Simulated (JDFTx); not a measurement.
## Run report: Re, geometry relaxation (part 1 of 2)

Re (4 atoms in the cell), computed with Kohn-Sham DFT of a periodic cell, PBE, unnamed-code-NC-PBE, no spin polarisation (JDFTx 1.7.0 (patched build)).

The structure derives from a Materials Project entry.

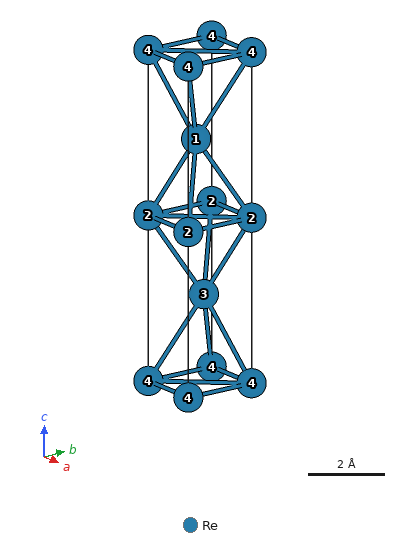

**Figure 1.** The starting structure (ball-and-stick view of the cell of the calculation, seen slightly off an axis; atoms are numbered from 1 in the order of the input). Near neighbours in the crystal (not all of them lie inside the picture): Re has 12 Re at 2.75 to 2.77 Å.

**The input**
```
include Re.lattice
coords-type Lattice
include Re.ionpos

ion-species pseudo/Re.upf
elec-cutoff 37 296
elec-ex-corr gga-PBE
kpoint-folding 4 4 1
elec-smearing Fermi 0.0018374661
elec-n-bands 39
electronic-SCF nIterations 100 energyDiffThreshold 1e-09
electronic-minimize nIterations 30 energyDiffThreshold 1e-7
forces-output-coords Cartesian
lattice-minimize nIterations 40 energyDiffThreshold 1e-6

dump-name run.$VAR
dump End Ecomponents EigStats BandEigs Kpoints Forces Stress ElecDensity Dtot KEdensity
```

**File Re.lattice**
```
lattice \
    5.2277145291    -2.6138572644     0.0000000000 \
    0.0000000000     4.5273335859     0.0000000000 \
    0.0000000000     0.0000000000    16.8919692228
```

**File Re.ionpos**
```
ion Re     0.6666666667     0.3333333333     0.7500000000 1
ion Re     0.0000000000     0.0000000000     0.5000000000 1
ion Re     0.3333333333     0.6666666667     0.2500000000 1
ion Re     0.0000000000     0.0000000000     0.0000000000 1
```

Hardware: 1 thread of AMD EPYC (Zen 3), 32 GiB of memory available, shared host.

Launch command:
```bash
jdftx -c 1 -i Re.in -o Re.out
```

**What the program printed**
```
*************** JDFTx 1.7.0 (patched build) ***************

Input parsed successfully to the following command list (including defaults):
[... the input with its defaults ...]

---------- Setting up symmetries ----------

Found 24 point-group symmetries of the bravais lattice
Found 24 space-group symmetries with basis
Applied RMS atom displacement 2.13421e-10 bohrs to make symmetries exact.

---------- Initializing the Grid ----------
R =
[      5.22771     -2.61386            0  ]
[            0      4.52733            0  ]
[            0            0       16.892  ]
unit cell volume = 399.792
G =
[     1.2019   0.693917         -0  ]
[          0    1.38783          0  ]
[          0         -0   0.371963  ]
Minimum fftbox size, Smin = [  44  44  132  ]
Chosen fftbox size, S = [  48  48  140  ]

---------- Initializing tighter grid for wavefunction operations ----------
R =
[      5.22771     -2.61386            0  ]
[            0      4.52733            0  ]
[            0            0       16.892  ]
unit cell volume = 399.792
G =
[     1.2019   0.693917         -0  ]
[          0    1.38783          0  ]
[          0         -0   0.371963  ]
Minimum fftbox size, Smin = [  32  32  96  ]
Chosen fftbox size, S = [  32  32  96  ]

---------- Exchange Correlation functional ----------
Initalized PBE GGA exchange.
Initalized PBE GGA correlation.

---------- Setting up pseudopotentials ----------
Width of ionic core gaussian charges (only for fluid interactions / plotting) set to 0

Reading pseudopotential file 'pseudo/Re.upf':
  'Re' pseudopotential, 'PBE' functional
  the unnamed code make-channels, of a published file: Generated using ONCVPSP code by D. R. Hamann

Initialized 1 species with 4 total atoms.

Folded 1 k-points by 4x4x1 to 16 k-points.

---------- Setting up k-points, bands, fillings ----------
Reduced to 4 k-points under symmetry.
Computing the number of bands and number of electrons
Calculating initial fillings.
nElectrons:  60.000000   nBands: 39   nStates: 4

----- Setting up reduced wavefunction bases (one per k-point) -----
average nbasis = 4295.938 , ideal nbasis = 4297.652

---------- Setting up ewald sum ----------
Optimum gaussian width for ewald sums = 2.332625 bohr.
Real space sum over 1183 unit cells with max indices [  6  6  3  ]
Reciprocal space sum over 3025 terms with max indices [  5  5  12  ]

---------- Allocating electronic variables ----------
Initializing wave functions:  linear combination of atomic orbitals
Re pseudo-atom occupations:   s ( 2 2 )  p ( 6 )  d ( 5 )
	FillingsUpdate:  mu: +0.935638710  nElectrons: 60.000000
LCAOMinimize: Iter:   0  F: -320.6668098657629002  |grad|_K:  1.224e-03  alpha:  1.000e+00
	FillingsUpdate:  mu: +0.936867147  nElectrons: 60.000000
LCAOMinimize: Iter:   1  F: -320.6672023365828750  |grad|_K:  9.861e-04  alpha:  1.483e-01  linmin:  8.324e-02  cgtest: -5.924e-01
	FillingsUpdate:  mu: +0.935535293  nElectrons: 60.000000
[... 12 lines of inner loops ...]
LCAOMinimize: Encountered beta<0, resetting CG.
	FillingsUpdate:  mu: +0.937771548  nElectrons: 60.000000
LCAOMinimize: Iter:   7  F: -320.6680306711738808  |grad|_K:  1.347e-06  alpha:  3.590e-01  linmin: -8.744e-05  cgtest:  7.293e-04
LCAOMinimize: Converged (|Delta F|<1.000000e-06 for 2 iters).

--------- Lattice Minimization ---------

-------- Electronic minimization -----------
Will mix electronic density at each iteration.
	FillingsUpdate:  mu: +0.937771548  nElectrons: 60.000000
	FillingsUpdate:  mu: +0.926348276  nElectrons: 60.000000
SCF: Cycle:  0   F: -320.894878579438796   dF: -2.268e-01   |Residual|: 2.414e-01   |deigs|: 2.259e-02
	FillingsUpdate:  mu: +0.906952388  nElectrons: 60.000000
SCF: Cycle:  1   F: -320.927679060643868   dF: -3.280e-02   |Residual|: 1.039e-01   |deigs|: 3.041e-02
	FillingsUpdate:  mu: +0.894802128  nElectrons: 60.000000
SCF: Cycle:  2   F: -320.935560066959283   dF: -7.881e-03   |Residual|: 3.054e-02   |deigs|: 2.039e-02
	FillingsUpdate:  mu: +0.897202965  nElectrons: 60.000000
SCF: Cycle:  3   F: -320.933130298606102   dF: +2.430e-03   |Residual|: 2.861e-02   |deigs|: 4.528e-03
	FillingsUpdate:  mu: +0.898872432  nElectrons: 60.000000
SCF: Cycle:  4   F: -320.936623111052711   dF: -3.493e-03   |Residual|: 1.402e-02   |deigs|: 2.636e-03
	FillingsUpdate:  mu: +0.897205476  nElectrons: 60.000000
SCF: Cycle:  5   F: -320.936777220845954   dF: -1.541e-04   |Residual|: 1.109e-03   |deigs|: 2.664e-03
	FillingsUpdate:  mu: +0.897280362  nElectrons: 60.000000
SCF: Cycle:  6   F: -320.936778382654154   dF: -1.162e-06   |Residual|: 5.111e-04   |deigs|: 1.074e-04
	FillingsUpdate:  mu: +0.897299073  nElectrons: 60.000000
SCF: Cycle:  7   F: -320.936778575487779   dF: -1.928e-07   |Residual|: 1.709e-04   |deigs|: 3.918e-05
	FillingsUpdate:  mu: +0.897307347  nElectrons: 60.000000
SCF: Cycle:  8   F: -320.936778614358616   dF: -3.887e-08   |Residual|: 5.190e-05   |deigs|: 1.675e-05
	FillingsUpdate:  mu: +0.897311205  nElectrons: 60.000000
SCF: Cycle:  9   F: -320.936778620928294   dF: -6.570e-09   |Residual|: 4.693e-05   |deigs|: 8.201e-06
	FillingsUpdate:  mu: +0.897308939  nElectrons: 60.000000
SCF: Cycle: 10   F: -320.936778624182296   dF: -3.254e-09   |Residual|: 1.104e-05   |deigs|: 5.061e-06
	FillingsUpdate:  mu: +0.897309098  nElectrons: 60.000000
SCF: Cycle: 11   F: -320.936778625004081   dF: -8.218e-10   |Residual|: 1.516e-05   |deigs|: 8.096e-07
	FillingsUpdate:  mu: +0.897308477  nElectrons: 60.000000
SCF: Cycle: 12   F: -320.936778625338889   dF: -3.348e-10   |Residual|: 1.515e-05   |deigs|: 1.381e-06
SCF: Converged (|Delta E|<1.000000e-09 for 2 iters).

Setting wave functions to eigenvectors of Hamiltonian
# Lattice vectors:
R =
[      5.22771     -2.61386            0  ]
[            0      4.52733            0  ]
[            0            0       16.892  ]
unit cell volume = 399.792

# Strain tensor in Cartesian coordinates:
[            0            0            0  ]
[            0            0            0  ]
[            0            0            0  ]

# Stress tensor in Cartesian coordinates [Eh/a0^3]:
[ -0.000233678            0            0  ]
[            0 -0.000233678            0  ]
[            0            0  0.000317194  ]

# Ionic positions in lattice coordinates:
ion Re   0.666666666666667   0.333333333333333   0.750000000000000 1
ion Re   0.000000000000000   0.000000000000000   0.500000000000000 1
ion Re   0.333333333333333   0.666666666666667   0.250000000000000 1
ion Re   0.000000000000000   0.000000000000000   0.000000000000000 1

# Forces in Cartesian coordinates:
force Re  -0.000000000000000  -0.000000000000000   0.000000000000000 1
force Re   0.000000000000000   0.000000000000000  -0.000000000000000 1
force Re   0.000000000000000   0.000000000000000   0.000000000000000 1
force Re  -0.000000000000000  -0.000000000000000  -0.000000000000000 1

# Energy components:
   Eewald =     -280.0555084236258949
       EH =       38.0348955556242885
     Eloc =     -145.7988885779804491
      Enl =       15.0903746481387007
      Exc =      -69.2049870089076649
 Exc_core =       25.8220188829093473
       KE =       95.1764078876178985
-------------------------------------
     Etot =     -320.9356870362237260
       TS =        0.0010915891151746
-------------------------------------
        F =     -320.9367786253388886

LatticeMinimize: Iter:   0  F: -320.936778625338889  |grad|_K:  2.486e-02

#--- Lowdin population analysis ---
# oxidation-state Re +0.111 +0.094 +0.111 +0.094

-------- Electronic minimization -----------
Will mix electronic density at each iteration.
	FillingsUpdate:  mu: +0.897308477  nElectrons: 60.000000
	FillingsUpdate:  mu: +0.895656811  nElectrons: 60.000000
SCF: Cycle:  0   F: -320.937352050725963   dF: -4.495e-05   |Residual|: 1.990e-03   |deigs|: 4.277e-06
	FillingsUpdate:  mu: +0.895697563  nElectrons: 60.000000
SCF: Cycle:  1   F: -320.937350171389085   dF: +1.879e-06   |Residual|: 1.247e-03   |deigs|: 6.542e-05
	FillingsUpdate:  mu: +0.895706513  nElectrons: 60.000000
SCF: Cycle:  2   F: -320.937345846199378   dF: +4.325e-06   |Residual|: 1.426e-03   |deigs|: 9.876e-05
	FillingsUpdate:  mu: +0.895719010  nElectrons: 60.000000
SCF: Cycle:  3   F: -320.937354365211604   dF: -8.519e-06   |Residual|: 9.694e-05   |deigs|: 6.017e-05
	FillingsUpdate:  mu: +0.895713538  nElectrons: 60.000000
SCF: Cycle:  4   F: -320.937354376492749   dF: -1.128e-08   |Residual|: 2.629e-05   |deigs|: 6.569e-06
	FillingsUpdate:  mu: +0.895712929  nElectrons: 60.000000
SCF: Cycle:  5   F: -320.937354385297283   dF: -8.805e-09   |Residual|: 1.597e-05   |deigs|: 1.446e-06
	FillingsUpdate:  mu: +0.895713026  nElectrons: 60.000000
SCF: Cycle:  6   F: -320.937354387827895   dF: -2.531e-09   |Residual|: 2.130e-05   |deigs|: 5.465e-07
	FillingsUpdate:  mu: +0.895713082  nElectrons: 60.000000
SCF: Cycle:  7   F: -320.937354385166884   dF: +2.661e-09   |Residual|: 3.715e-05   |deigs|: 2.880e-06
	FillingsUpdate:  mu: +0.895713422  nElectrons: 60.000000
SCF: Cycle:  8   F: -320.937354389632958   dF: -4.466e-09   |Residual|: 9.027e-06   |deigs|: 2.872e-06
	FillingsUpdate:  mu: +0.895714057  nElectrons: 60.000000
SCF: Cycle:  9   F: -320.937354383427021   dF: +6.206e-09   |Residual|: 4.587e-05   |deigs|: 2.952e-06
	FillingsUpdate:  mu: +0.895713890  nElectrons: 60.000000
SCF: Cycle: 10   F: -320.937354388446977   dF: -5.020e-09   |Residual|: 2.039e-05   |deigs|: 1.852e-06
	FillingsUpdate:  mu: +0.895713815  nElectrons: 60.000000
SCF: Cycle: 11   F: -320.937354389648306   dF: -1.201e-09   |Residual|: 6.171e-06   |deigs|: 1.613e-06
	FillingsUpdate:  mu: +0.895713880  nElectrons: 60.000000
SCF: Cycle: 12   F: -320.937354389716688   dF: -6.838e-11   |Residual|: 2.018e-06   |deigs|: 9.764e-07
	FillingsUpdate:  mu: +0.895713914  nElectrons: 60.000000
SCF: Cycle: 13   F: -320.937354389657116   dF: +5.957e-11   |Residual|: 4.551e-06   |deigs|: 5.602e-07
	FillingsUpdate:  mu: +0.895713914  nElectrons: 60.000000
SCF: Cycle: 14   F: -320.937354389721293   dF: -6.418e-11   |Residual|: 2.186e-06   |deigs|: 5.211e-07
	FillingsUpdate:  mu: +0.895713915  nElectrons: 60.000000
SCF: Cycle: 15   F: -320.937354389716461   dF: +4.832e-12   |Residual|: 2.239e-06   |deigs|: 4.080e-07
	FillingsUpdate:  mu: +0.895713888  nElectrons: 60.000000
SCF: Cycle: 16   F: -320.937354389735560   dF: -1.910e-11   |Residual|: 1.573e-07   |deigs|: 5.040e-07
	FillingsUpdate:  mu: +0.895713889  nElectrons: 60.000000
SCF: Cycle: 17   F: -320.937354389742495   dF: -6.935e-12   |Residual|: 1.029e-07   |deigs|: 4.709e-07
SCF: Converged (|Delta E|<1.000000e-09 for 2 iters).

Setting wave functions to eigenvectors of Hamiltonian
# Lattice vectors:
R =
[      5.23671     -2.61836            0  ]
[  2.98164e-13      4.53513            0  ]
[            0            0      16.8525  ]
unit cell volume = 400.233

# Strain tensor in Cartesian coordinates:
[   0.00172145  5.69688e-14            0  ]
[  5.70353e-14   0.00172145            0  ]
[            0            0   -0.0023367  ]

# Stress tensor in Cartesian coordinates [Eh/a0^3]:
[ -0.000192438            0            0  ]
[            0 -0.000192438            0  ]
[            0            0  0.000283211  ]

# Ionic positions in lattice coordinates:
ion Re   0.666666666666667   0.333333333333333   0.750000000000000 1
ion Re  -0.000000000000000  -0.000000000000000   0.500000000000000 1
ion Re   0.333333333333333   0.666666666666667   0.250000000000000 1
ion Re   0.000000000000000   0.000000000000000   0.000000000000000 1

# Forces in Cartesian coordinates:
force Re   0.000000000000000  -0.000000000000000   0.000000000000000 1
force Re   0.000000000000000   0.000000000000000   0.000000000000000 1
force Re   0.000000000000000   0.000000000000000  -0.000000000000000 1
force Re  -0.000000000000000  -0.000000000000000   0.000000000000000 1

# Energy components:
   Eewald =     -279.9486062470605248
       EH =       38.0753565790935227
     Eloc =     -145.9397696712690617
      Enl =       15.0896384564853374
      Exc =      -69.2016599001845094
 Exc_core =       25.8220187732610853
       KE =       95.1666669824210487
-------------------------------------
     Etot =     -320.9363550272530574
       TS =        0.0009993624894560
-------------------------------------
        F =     -320.9373543897424952

LatticeMinimize: Iter:   1  F: -320.937354389742495  |grad|_K:  2.134e-02  alpha:  1.000e+00  linmin: -9.992e-01

#--- Lowdin population analysis ---
# oxidation-state Re +0.111 +0.094 +0.111 +0.094

-------- Electronic minimization -----------
Will mix electronic density at each iteration.
	FillingsUpdate:  mu: +0.895713889  nElectrons: 60.000000
	FillingsUpdate:  mu: +0.887215087  nElectrons: 60.000000
SCF: Cycle:  0   F: -320.938591629223822   dF: -1.023e-03   |Residual|: 5.875e-03   |deigs|: 6.875e-05
	FillingsUpdate:  mu: +0.887354789  nElectrons: 60.000000
SCF: Cycle:  1   F: -320.938545087522982   dF: +4.654e-05   |Residual|: 4.569e-03   |deigs|: 2.815e-04
	FillingsUpdate:  mu: +0.887364846  nElectrons: 60.000000
SCF: Cycle:  2   F: -320.938588352876479   dF: -4.327e-05   |Residual|: 3.472e-03   |deigs|: 3.173e-04
	FillingsUpdate:  mu: +0.887419863  nElectrons: 60.000000
SCF: Cycle:  3   F: -320.938627807707121   dF: -3.945e-05   |Residual|: 3.630e-04   |deigs|: 1.336e-04
	FillingsUpdate:  mu: +0.887408756  nElectrons: 60.000000
SCF: Cycle:  4   F: -320.938627941110951   dF: -1.334e-07   |Residual|: 1.555e-04   |deigs|: 1.690e-05
	FillingsUpdate:  mu: +0.887408808  nElectrons: 60.000000
SCF: Cycle:  5   F: -320.938628046883593   dF: -1.058e-07   |Residual|: 2.719e-05   |deigs|: 6.292e-06
	FillingsUpdate:  mu: +0.887408698  nElectrons: 60.000000
SCF: Cycle:  6   F: -320.938628055705863   dF: -8.822e-09   |Residual|: 1.243e-05   |deigs|: 1.663e-06
	FillingsUpdate:  mu: +0.887409287  nElectrons: 60.000000
SCF: Cycle:  7   F: -320.938628060013912   dF: -4.308e-09   |Residual|: 3.833e-06   |deigs|: 1.510e-06
	FillingsUpdate:  mu: +0.887409144  nElectrons: 60.000000
SCF: Cycle:  8   F: -320.938628061276574   dF: -1.263e-09   |Residual|: 3.527e-06   |deigs|: 1.471e-06
	FillingsUpdate:  mu: +0.887409146  nElectrons: 60.000000
SCF: Cycle:  9   F: -320.938628061530437   dF: -2.539e-10   |Residual|: 2.132e-06   |deigs|: 6.303e-07
	FillingsUpdate:  mu: +0.887409086  nElectrons: 60.000000
SCF: Cycle: 10   F: -320.938628061651684   dF: -1.212e-10   |Residual|: 1.196e-06   |deigs|: 2.355e-06
SCF: Converged (|Delta E|<1.000000e-09 for 2 iters).

Setting wave functions to eigenvectors of Hamiltonian
# Lattice vectors:
R =
[      5.28493     -2.64247            0  ]
[  1.90406e-12      4.57689            0  ]
[            0            0      16.6217  ]
unit cell volume = 402.055

# Strain tensor in Cartesian coordinates:
[    0.0109455  3.64067e-13            0  ]
[  3.64223e-13    0.0109455            0  ]
[            0            0   -0.0159996  ]

# Stress tensor in Cartesian coordinates [Eh/a0^3]:
[  4.51732e-05            0            0  ]
[            0  4.51732e-05            0  ]
[            0            0  -2.8262e-05  ]

# Ionic positions in lattice coordinates:
ion Re   0.666666666666667   0.333333333333333   0.750000000000000 1
ion Re  -0.000000000000000  -0.000000000000000   0.500000000000000 1
ion Re   0.333333333333333   0.666666666666667   0.250000000000000 1
ion Re  -0.000000000000000  -0.000000000000000   0.000000000000000 1

# Forces in Cartesian coordinates:
force Re   0.000000000000000  -0.000000000000000  -0.000000000000000 1
force Re  -0.000000000000000  -0.000000000000000  -0.000000000000000 1
force Re   0.000000000000000  -0.000000000000000  -0.000000000000000 1
force Re   0.000000000000000   0.000000000000000   0.000000000000000 1

# Energy components:
   Eewald =     -279.4791349918835408
       EH =       38.2647200321614775
     Eloc =     -146.5732311021554040
      Enl =       15.0876096265997504
      Exc =      -69.1887562530992284
 Exc_core =       25.8220186736097581
       KE =       95.1290329879778938
-------------------------------------
     Etot =     -320.9377410267892969
       TS =        0.0008870348623779
-------------------------------------
        F =     -320.9386280616516842

LatticeMinimize: Iter:   2  F: -320.938628061651684  |grad|_K:  3.813e-03  alpha:  1.000e+00  linmin:  9.234e-01

#--- Lowdin population analysis ---
# oxidation-state Re +0.112 +0.095 +0.112 +0.095
```
